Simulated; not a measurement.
# Tl_Ca (0) in a 24-atom cell of CaWO4 (C2/c)

Aim: the structure, spin and electronic states of Tl_Ca in CaWO4 (C2/c) with charge 0. The model is a cell of 24 host atoms with 1 Ca taken out and 1 Tl put in.

Calculated with an electronic-structure code; plane-wave PAW DFT, LDA; relaxation and single points of a defect supercell.

### Step 1. Set-up

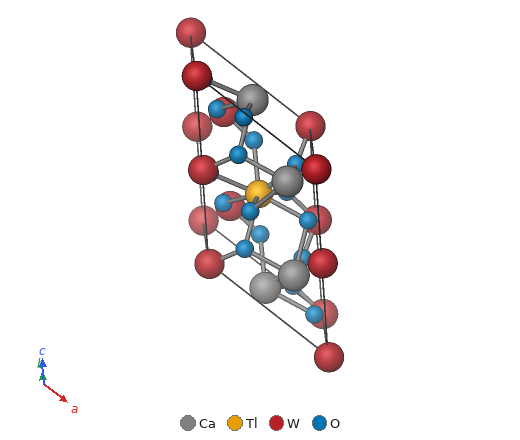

The starting structure, seen slightly off an axis (calcium grey, thallium orange, tungsten red, oxygen blue). Bonds to atoms that aren't drawn are left out. Some periodic images of atoms are drawn too.

The cell holds 24 atoms: 3 Ca, 1 Tl, 4 W and 16 O. Its edges and angles: a = 6.573 Å, b = 6.573 Å, c = 10.187 Å, α = 112.2°, β = 112.2°, γ = 113.7°. It derives from CaWO4 (space group C2/c). Nearest the centre at fractional (0.374, 0.626, 0.375): Tl2 at 0.00 Å, O10 at 2.38 Å, O9 at 2.38 Å, O7 at 2.38 Å, O20 at 2.38 Å, O5 at 2.39 Å, O6 at 2.39 Å, O12 at 2.40 Å.

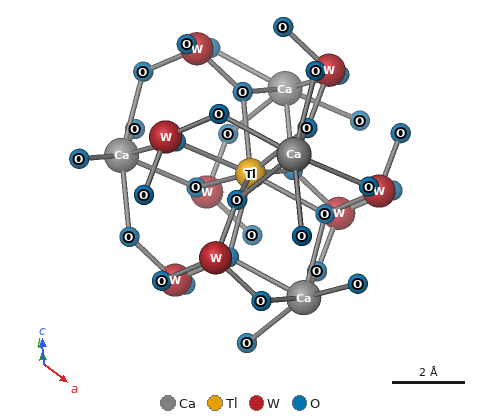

The atoms within 5 Å of the centre.

As a file:

```xyz
24
Lattice="3.5957 -5.5021 -0.0078 3.5957 5.5021 -0.0078 -7.0161 0.0000 7.3854" Properties=species:S:1:pos:R:3 pbc="T T T"
Ca    2.7187   -1.3891    0.9154
Tl    0.9647    1.3891    2.7617
W     2.7187    4.1993    0.9154
W     0.9647   -4.1993    2.7617
O     2.3846   -3.1756    2.4524
O    -0.4552   -3.1756    3.0711
O     1.2988    3.1756    1.2247
O     4.1386    3.1756    0.6061
O    -0.5892   -0.3782    2.4362
O     2.5186   -0.3782    3.0873
O     4.2727    0.3782    1.2410
O     1.1648    0.3782    0.5898
Ca   -0.7893   -1.3891    4.6081
Ca   -2.5434    1.3891    6.4544
W    -0.7893    4.1993    4.6081
W    -2.5434   -4.1993    6.4544
O    -1.1234   -3.1756    6.1451
O    -3.9633   -3.1756    6.7637
O    -2.2092    3.1756    4.9174
O     0.6306    3.1756    4.2987
O    -4.0973   -0.3782    6.1288
O    -0.9894   -0.3782    6.7800
O     0.7646    0.3782    4.9336
O    -2.3433    0.3782    4.2825
```

Known beforehand: the electronic dielectric constant, principal values (3.96, 4.14, 4.14), and the static one, principal values (10.50, 10.96, 19.48), computed on the host (DFPT, PBEsol, on the LDA cell), and a cell off the functional's own equilibrium shifts the ionic part.

The cell's shortest repeat is 6.6 Å.

Spin is on, and the cell's moment is fixed at 1 μB.

### Step 2. Relaxing the atoms, LDA

Each atom starts 0.03 Å or so off its site in a random direction: a symmetric start keeps its symmetry, and would miss off-centre moves and Jahn–Teller distortions. Forces are taken at the zone centre alone. The electron count is odd, so at least one spin is unpaired; this run locks the moment at 1 μB.

The input, q0_M1.relax/input.yaml:

```yaml
crystal:
  lattice:
    - [3.59573858, -5.50209943, -0.0077791]
    - [3.59573858, 5.50209943, -0.0077791]
    - [-3.50805369, 0.0, 3.69267605]
  atoms:
    - { symbol: Ca, position: [0.62623546, 0.37376454, 0.25] }
    - { symbol: Ca, position: [0.37376454, 0.62623546, 0.75] }
    - { symbol: W, position: [0.11839502, 0.88160498, 0.25] }
    - { symbol: W, position: [0.88160498, 0.11839502, 0.75] }
    - { symbol: O, position: [0.94548608, 0.36832202, 0.66689451] }
    - { symbol: O, position: [0.63167798, 0.05451392, 0.83310549] }
    - { symbol: O, position: [0.05451392, 0.63167798, 0.33310549] }
    - { symbol: O, position: [0.36832202, 0.94548608, 0.16689451] }
    - { symbol: O, position: [0.27474738, 0.2060116, 0.6607409] }
    - { symbol: O, position: [0.7939884, 0.72525262, 0.8392591] }
    - { symbol: O, position: [0.72525262, 0.7939884, 0.3392591] }
    - { symbol: O, position: [0.2060116, 0.27474738, 0.1607409] }
  supercell: [1, 1, 2]
  defects: [{ substitution: { at: 1, symbol: Tl } }]
basis:
  ecutwfc: 420
  xc_grid: 2
hamiltonian:
  xc: lda
  pseudopotentials: { kind: paw, paw: { folder: soft_1 }, xc_functional: pbe }
kpoints:
  mp_grid: { grid: [1, 1, 1] }
magnetization:
  spin_polarized: true
  initial_magnetization: 1
  spin_locking: { lock_magnetization: hard }
scf:
  occupations: { method: fixed }
  max_iter: 100
output:
  forces: true
  charged_corrections:
    epsilon: [[4.05, 0.0, -0.09], [0.0, 4.14, 0.0], [-0.09, 0.0, 4.05]]
    static_epsilon: [[16.9, 0.0, -3.92], [0.0, 10.5, 0.0], [-3.92, 0.0, 13.54]]
relax:
  f_tol: 0.02
  max_steps: 80
  random_displacement: { amplitude: 0.03, seed: 8989 }
checkpoint:
  write: "../q0_M1.relax.run"
  compress: false
  write_wavefunctions: true
  write_every: 100000
```

The run is started by

```bash
$ dft run input.yaml --threads 4 --pin off --max-ram 15073MiB --backend cpu --events-out ev --progress --plain --runs-dir out
```

Numbers of over 12 decimals in the logs are rounded to 6 here.

Output:

```text
[... repeated set-up lines and file paths are left out, and long positions are rounded to six places ...]
Engine: dft, aarch64-unknown-linux-gnu
Pseudopotentials: kind: paw
Pseudopotential: Ca, paw, valence charge 10, recommended cutoff 420 eV (normal), soft_1/Ca.paw
Pseudopotential: Tl, paw, valence charge 13, recommended cutoff 420 eV (normal), soft_1/Tl.paw
Pseudopotential: W, paw, valence charge 14, recommended cutoff 420 eV (normal), soft_1/W.paw
Pseudopotential: O, paw, valence charge 6, recommended cutoff 420 eV (normal), soft_1/O.paw
Functional definition: SPW92
  exchange = slater_x
  correlation = pw_c
Crystal: 24 atoms, lattice volume = 291.625 Å³
Basis set: ecut = 420 eV, 5693 PW (Γ), exchange–correlation on 90×90×144 points (8 copies of the dense FFT grid, shifted against one another)
Bands: 122, of which v1, the nominal top of the filled ones, is band 98 counted from 1 (97 counted from 0)
Symmetry: 1 space group operations
k-points: 1
Non-local potential: Ca, projectors of the file, l = 0: 3, l = 1: 2, l = 2: 2
Non-local potential: Tl, projectors of the file, l = 0: 2, l = 1: 2, l = 2: 2, l = 3: 1
Non-local potential: W, projectors of the file, l = 0: 3, l = 1: 2, l = 2: 2, l = 3: 1
Non-local potential: O, projectors of the file, l = 0: 2, l = 1: 2, l = 2: 1
PAW form: soft (Blöchl's): semilocal exchange-correlation on the pseudo side does not see the compensation charge
PAW frozen core: Ca, regenerated for the run's functional, and the local potential with it (the file was generated under x = pbe(κ = 0.804, μ = 0.219515), c = pbe(β = 0.066725))
PAW frozen core: Tl, regenerated for the run's functional, and the local potential with it (the file was generated under x = pbe(κ = 0.804, μ = 0.219515), c = pbe(β = 0.066725))
PAW frozen core: W, regenerated for the run's functional, and the local potential with it (the file was generated under x = pbe(κ = 0.804, μ = 0.219515), c = pbe(β = 0.066725))
PAW frozen core: O, regenerated for the run's functional, and the local potential with it (the file was generated under x = pbe(κ = 0.804, μ = 0.219515), c = pbe(β = 0.066725))
PAW one-centre angular grid: Ca, 110 points (default); XC on 64 Gauss nodes
PAW one-centre angular grid: Tl, 590 points (default); XC on 64 Gauss nodes
PAW one-centre angular grid: W, 590 points (default); XC on 64 Gauss nodes
PAW one-centre angular grid: O, 110 points (default); XC on 64 Gauss nodes
Initial density: superposition of atomic densities (chi_scale 0.1, normalization cell, long waves kept (reshape's long-wave potential 0.04 eV rms))
Starting moments: Σ|m| = 1 μB on 24 of 24 sites
Initial wavefunctions: pseudopotential atomic-orbital guess
Functional: x = slater, c = lda
SCF iter   1: F=—  HF=-65906.891180 eV  |F-HF|=—  |Δ(HF+E_count)|=         —  Δρ=5.17e-2 (↑5.09e-2 ↓5.17e-2)  dr2=5.97e1  dr2_m=6.91e-2  M=1.000 μB ∫|m|=1.054 μB  β_m=0.30  ethr=3.10e-3  ⟨swp⟩=9.5  Hψ=771  notcnv=0  defer=40
preconditioner: auto → Resta (q_TF=auto, 2.551 Å⁻¹)  ε∞=4.7  [insulator: Δε(μ)=1.801 eV  Ē_g=14.222 eV  n_scr=74 (ndim 8)  ℏωp=27.2 eV  f_vac=0.000  ε∞_Penn≈4.7]
spin=Collinear: Resta preconditioning applied to the charge; magnetization (m = ρ↑ − ρ↓) channel mixes plain (no charge-response kernel on spin).
SCF iter   2: F=—  HF=-65895.821825 eV  |F-HF|=—  |Δ(HF+E_count)|=    1.11e1  Δρ=2.87e-2 (↑2.76e-2 ↓2.87e-2)  dr2=1.82e1  dr2_m=2.84e-2  M=1.000 μB ∫|m|=1.054 μB  β_m=0.45  ethr=3.10e-3  ⟨swp⟩=6.0  Hψ=720  notcnv=0  defer=39
SCF iter   3: F=—  HF=-65890.789951 eV  |F-HF|=—  |Δ(HF+E_count)|=    5.03e0  Δρ=1.01e-2 (↑1.01e-2 ↓1.01e-2)  dr2=1.58e0  dr2_m=3.78e-3  M=1.000 μB ∫|m|=1.058 μB  β_m=0.59  ethr=3.10e-3  ⟨swp⟩=4.5  Hψ=693  notcnv=0  defer=41
SCF iter   4: F=—  HF=-65890.216176 eV  |F-HF|=—  |Δ(HF+E_count)|=   5.74e-1  Δρ=3.47e-3 (↑3.44e-3 ↓3.47e-3)  dr2=1.86e-1  dr2_m=1.84e-4  M=1.000 μB ∫|m|=1.064 μB  β_m=0.69  ethr=8.12e-4  ⟨swp⟩=3.0  Hψ=389  notcnv=0  defer=44
SCF iter   5: F=—  HF=-65890.175082 eV  |F-HF|=—  |Δ(HF+E_count)|=   4.11e-2  Δρ=2.51e-3 (↑2.49e-3 ↓2.51e-3)  dr2=6.84e-2  dr2_m=1.96e-5  M=1.000 μB ∫|m|=1.065 μB  β_m=0.60  ethr=9.54e-5  ⟨swp⟩=3.0  Hψ=384  notcnv=0  defer=45
SCF iter   6: F=—  HF=-65890.163574 eV  |F-HF|=—  |Δ(HF+E_count)|=   1.15e-2  Δρ=7.02e-4 (↑7.02e-4 ↓7.02e-4)  dr2=4.99e-3  dr2_m=1.02e-5  M=1.000 μB ∫|m|=1.065 μB  β_m=0.74  ethr=3.51e-5  ⟨swp⟩=3.0  Hψ=332  notcnv=0  defer=45
SCF iter   7: F=—  HF=-65890.163521 eV  |F-HF|=—  |Δ(HF+E_count)|=   5.24e-5  Δρ=2.37e-4 (↑2.37e-4 ↓2.29e-4)  dr2=6.76e-4  dr2_m=1.06e-6  M=1.000 μB ∫|m|=1.064 μB  β_m=0.78  ethr=2.56e-6  ⟨swp⟩=2.0  Hψ=345  notcnv=0  defer=45
SCF iter   8: F=—  HF=-65890.163549 eV  |F-HF|=—  |Δ(HF+E_count)|=   2.77e-5  Δρ=1.18e-4 (↑1.18e-4 ↓1.18e-4)  dr2=1.55e-4  dr2_m=5.45e-8  M=1.000 μB ∫|m|=1.064 μB  β_m=0.71  ethr=3.47e-7  ⟨swp⟩=2.0  Hψ=339  notcnv=0  defer=45
SCF iter   9: F=—  HF=-65890.163537 eV  |F-HF|=—  |Δ(HF+E_count)|=   1.25e-5  Δρ=4.74e-5 (↑4.60e-5 ↓4.74e-5)  dr2=2.70e-5  dr2_m=2.47e-8  M=1.000 μB ∫|m|=1.064 μB  β_m=0.72  ethr=7.94e-8  ⟨swp⟩=2.0  Hψ=350  notcnv=0  defer=45
SCF iter  10: F=-65890.163536 eV  HF=-65890.163536 eV  |F-HF|=1.12e-7  |Δ(HF+E_count)|=   8.72e-7  Δρ=8.79e-6 (↑8.77e-6 ↓8.79e-6)  dr2=9.10e-7  dr2_m=1.41e-9  M=1.000 μB ∫|m|=1.064 μB  ethr=5.13e-9  ⟨swp⟩=3.5  Hψ=634  notcnv=0
SCF 1 converged in 10 iterations: F = -65890.163536 eV  dr2 = 9.10e-7
  greatest PAW one-centre occupation: 1.000 electrons in one spin orbital (limit 2), on the W atom at site 3 (counted from 0), in its partial waves of l = 0
relax step   1: F+E_penalty+E_count = -65890.16353555 eV  Δ(F+E_penalty+E_count) = +0.000e0 eV  max|allowed force component| = 2.978e0 eV/Å  Δτ_max = 0.0000 Å  (10 SCF iters, dr2 threshold 1.00e-5 eV, accepted)
[... the SCF cycles and remarks between the steps are left out from here to the last step ...]
relax step   2: F+E_penalty+E_count = -65890.53362806 eV  Δ(F+E_penalty+E_count) = -3.701e-1 eV  max|allowed force component| = 4.265e-1 eV/Å  Δτ_max = 0.1139 Å  (6 SCF iters, dr2 threshold 1.00e-4 eV, accepted)
relax step   3: F+E_penalty+E_count = -65890.58121972 eV  Δ(F+E_penalty+E_count) = -4.759e-2 eV  max|allowed force component| = 7.113e-1 eV/Å  Δτ_max = 0.2000 Å  (8 SCF iters, dr2 threshold 1.14e-5 eV, accepted)
relax step   4: F+E_penalty+E_count = -65890.62816050 eV  Δ(F+E_penalty+E_count) = -4.694e-2 eV  max|allowed force component| = 1.499e-1 eV/Å  Δτ_max = 0.0817 Å  (6 SCF iters, dr2 threshold 3.16e-5 eV, accepted)
relax step   5: F+E_penalty+E_count = -65890.63213644 eV  Δ(F+E_penalty+E_count) = -3.976e-3 eV  max|allowed force component| = 6.307e-2 eV/Å  Δτ_max = 0.0191 Å  (7 SCF iters, dr2 threshold 1.41e-6 eV, accepted)
relax step   6: F+E_penalty+E_count = -65890.63363988 eV  Δ(F+E_penalty+E_count) = -1.503e-3 eV  max|allowed force component| = 3.071e-2 eV/Å  Δτ_max = 0.0115 Å  (7 SCF iters, accepted)
SCF iter   1: F=—  HF=-65890.634366 eV  |F-HF|=—  |Δ(HF+E_count)|=         —  Δρ=2.95e-4 (↑2.88e-4 ↓2.95e-4)  dr2=5.30e-4  dr2_m=6.50e-6  M=1.000 μB ∫|m|=1.068 μB  β_m=0.30  ethr=5.23e-6  ⟨swp⟩=5.0  Hψ=483  notcnv=0  defer=45
SCF iter   2: F=—  HF=-65890.634303 eV  |F-HF|=—  |Δ(HF+E_count)|=   6.30e-5  Δρ=2.07e-4 (↑2.01e-4 ↓2.07e-4)  dr2=2.42e-4  dr2_m=3.41e-6  M=1.000 μB ∫|m|=1.068 μB  β_m=0.58  ethr=2.72e-7  ⟨swp⟩=1.0  Hψ=262  notcnv=0  defer=41
SCF iter   3: F=—  HF=-65890.634225 eV  |F-HF|=—  |Δ(HF+E_count)|=   7.80e-5  Δρ=7.39e-5 (↑7.21e-5 ↓7.39e-5)  dr2=4.96e-5  dr2_m=1.52e-7  M=1.000 μB ∫|m|=1.068 μB  β_m=0.54  ethr=1.24e-7  ⟨swp⟩=2.0  Hψ=369  notcnv=0  defer=32
SCF iter   4: F=—  HF=-65890.633901 eV  |F-HF|=—  |Δ(HF+E_count)|=   3.24e-4  Δρ=1.31e-5 (↑1.30e-5 ↓1.31e-5)  dr2=1.45e-6  dr2_m=5.44e-9  M=1.000 μB ∫|m|=1.068 μB  β_m=0.69  ethr=2.54e-8  ⟨swp⟩=2.0  Hψ=327  notcnv=0  defer=32
SCF iter   5: F=—  HF=-65890.633901 eV  |F-HF|=—  |Δ(HF+E_count)|=   1.34e-7  Δρ=5.08e-6 (↑4.90e-6 ↓5.08e-6)  dr2=2.69e-7  dr2_m=6.70e-10  M=1.000 μB ∫|m|=1.068 μB  β_m=0.72  ethr=7.42e-10  ⟨swp⟩=2.0  Hψ=363  notcnv=0  defer=32
SCF iter   6: F=-65890.633901 eV  HF=-65890.633901 eV  |F-HF|=6.47e-8  |Δ(HF+E_count)|=   1.49e-8  Δρ=2.91e-6 (↑2.86e-6 ↓2.91e-6)  dr2=9.00e-8  dr2_m=1.10e-10  M=1.000 μB ∫|m|=1.068 μB  ethr=5.13e-11  ⟨swp⟩=4.0  Hψ=698  notcnv=0
SCF 7 converged in 6 iterations: F = -65890.633901 eV  dr2 = 9.00e-8
relax step   7: F+E_penalty+E_count = -65890.63390119 eV  Δ(F+E_penalty+E_count) = -2.613e-4 eV  max|allowed force component| = 9.771e-3 eV/Å  Δτ_max = 0.0072 Å  (6 SCF iters, accepted)
NSCF: frozen V_eff on 1 k-points
the band table was solved once a step of the walk had ended and its energy, with any forces and stress, was formed, with the checks that follow a solve (1155 applications of the Hamiltonian). They found nothing against the state; [...]
SCF converged after 6 iterations
Stability checked in part: among states of this total moment the steps that led to this state did not find it unstable. No probe was made; neither looks for a lower state of another moment (fixed_total_moment; see scf.lower_state_search)
Magnetization: 1.0000 μB (98.0000 up, 97.0000 down)
Absolute magnetization: 1.0432 μB (∫|ρ↑−ρ↓|, with the PAW one-centre terms)
Spin contamination: 0.0003 ħ² per cell (⟨S²⟩ above its minimum at these occupations)
Per-site moments (μB) at R_I (Å): [(-0.000428602, 0.967139), (0.195530, 0.991416), (0.010083, 0.728863), [... 21 left out ...]
Free energy (F): -65890.633901 eV
Harris-Foulkes:  -65890.633901 eV  (|F-HF|=6.47e-8)
Internal energy: -65890.633901 eV  (E = F + TS)
E sigma→0 (E₀):  -65890.633901 eV
Fermi energy:    9.929454 (↑ 9.929454, ↓ 8.194413) eV
--- Per-component energies (eV) ---
  E_band       = -1294.287124
  E_kinetic    = 5395.701563
  E_local      = -11900.348633  (includes V_loc(G=0)·N_el)
  E_nonlocal   = 1399.169021
  E_hartree    = 4311.783456
  E_xc         = -2745.282549
  E_vxc        = -2962.041678  (∫ρ·V_xc dr)
  E_paw        = -48088.728385  (= ΣΔE_a)
  E_vpaw       = -1850.347041  (= ΣTr[D̂ρ^β])
  E_aug_tail   = 0.013333  (compensation charges beyond the density's cutoff)
  E_ewald      = -14266.333504
  E_core_change = 3.391798  (= ΣΔE_core)
  E_smearing   = -0.000000  (= −TS)
  E_closure    = 0.000000  (closes the sum)
  Σ components = -65890.633901   (vs F -65890.633901, Δ=0.00e0)
--- Forces (eV/Å), atoms counted from 1 ---
  atom   1  Ca    -0.00235584     0.00128387    -0.00045806
  atom   2  Tl    -0.00086247     0.00581970     0.00064662
  atom   3  W      0.00902324    -0.00900846     0.00080435
  atom   4  W     -0.00032776     0.00378477    -0.00011863
  atom   5  O     -0.00551482    -0.00528741     0.00036355
  atom   6  O      0.00719112    -0.00514437    -0.00179533
  atom   7  O      0.00051050     0.00266825     0.00053448
  atom   8  O     -0.00671495    -0.00239528     0.00434021
  atom   9  O     -0.00147608    -0.00126091     0.00270057
  atom  10  O      0.00233204    -0.00025155    -0.00281972
  atom  11  O     -0.00097270     0.00486374     0.00585283
  atom  12  O     -0.00348062    -0.00374126    -0.00020724
  atom  13  Ca     0.00220000    -0.00027900     0.00087069
  atom  14  Ca    -0.00095645     0.00526255     0.00019768
  atom  15  W     -0.00977041    -0.00855300    -0.00033347
  atom  16  W      0.00084420     0.00649856    -0.00044907
  atom  17  O      0.00605068     0.00344866    -0.00218149
  atom  18  O     -0.00543118     0.00266957     0.00318434
  atom  19  O      0.00533790    -0.00233886    -0.00383631
  atom  20  O     -0.00061924     0.00306929    -0.00172876
  atom  21  O      0.00280378    -0.00136088    -0.00194645
  atom  22  O     -0.00257342    -0.00154506     0.00276383
  atom  23  O      0.00339552    -0.00348764     0.00022657
  atom  24  O      0.00137461     0.00528008    -0.00662532
  max |Σ_I F_I| component: 1.41e-5 eV/Å
--- Band table (eV) ---
  k-point 0 ↑: bands = ["-65.3997", "-65.3993", "-65.3406", "-65.3146", [... 114 left out ...] "15.7339", "15.9812", "16.1258", "16.2757"]
  k-point 0 ↓: bands = ["-65.3885", "-65.3881", "-65.3162", "-65.2891", [... 114 left out ...] "15.7549", "16.0003", "16.1448", "16.2915"]
--- Relaxed structure (7 steps of the walk, 7 accepted, 0 SCFs on fresh bases) ---
  F+E_penalty+E_count = -65890.63390119 eV   max|allowed force component| = 9.771e-3 eV/Å
  atoms:
    - { symbol: Ca, position: [0.621364, 0.373269, 0.126732] }
    - { symbol: Tl, position: [0.375067, 0.626995, 0.375633] }
    - { symbol: W, position: [0.106654, 0.865567, 0.115652] }
    - { symbol: W, position: [0.886322, 0.115777, 0.375684] }
    - { symbol: O, position: [0.943857, 0.364729, 0.333125] }
    - { symbol: O, position: [0.637442, 0.058273, 0.418316] }
    - { symbol: O, position: [0.028161, 0.601755, 0.146654] }
    - { symbol: O, position: [0.357774, 0.945547, 0.076365] }
    - { symbol: O, position: [0.262302, 0.185211, 0.324684] }
    - { symbol: O, position: [0.816822, 0.739555, 0.426637] }
    - { symbol: O, position: [0.713298, 0.786685, 0.166383] }
    - { symbol: O, position: [0.195726, 0.269312, 0.071372] }
    - { symbol: Ca, position: [0.628727, 0.380652, 0.624578] }
    - { symbol: Ca, position: [0.374168, 0.627842, 0.875664] }
    - { symbol: W, position: [0.136538, 0.895338, 0.635667] }
    - { symbol: W, position: [0.870627, 0.131286, 0.875627] }
    - { symbol: O, position: [0.952257, 0.376055, 0.828843] }
    - { symbol: O, position: [0.625992, 0.049808, 0.922526] }
    - { symbol: O, position: [0.056556, 0.644272, 0.674999] }
    - { symbol: O, position: [0.400502, 0.973920, 0.604789] }
    - { symbol: O, position: [0.290336, 0.219082, 0.836743] }
    - { symbol: O, position: [0.782854, 0.711623, 0.914550] }
    - { symbol: O, position: [0.732606, 0.806186, 0.679901] }
    - { symbol: O, position: [0.215344, 0.288593, 0.584963] }
```

Wall time 12 s (4 threads of Arm Neoverse V2, shared host); peak memory 0.48 GiB.

[end of part 1 of 2]

[Logs are printed without paths, hosts, clocks, repeated set-up lines and the standing remarks that a program may print on its own settings, such as how far it seeks lower states.]

[Hosts, paths, dates, database ids (printed as entryN), source tags and the programs' standing remarks are cut or masked in the printed files.]

[A defect's name tells the site on which it was built; relaxed atoms can leave that site.]

[For some hosts the program warned that the k-mesh of the response run may be too coarse for force constants and the static dielectric constant; such warnings are not shown here.]
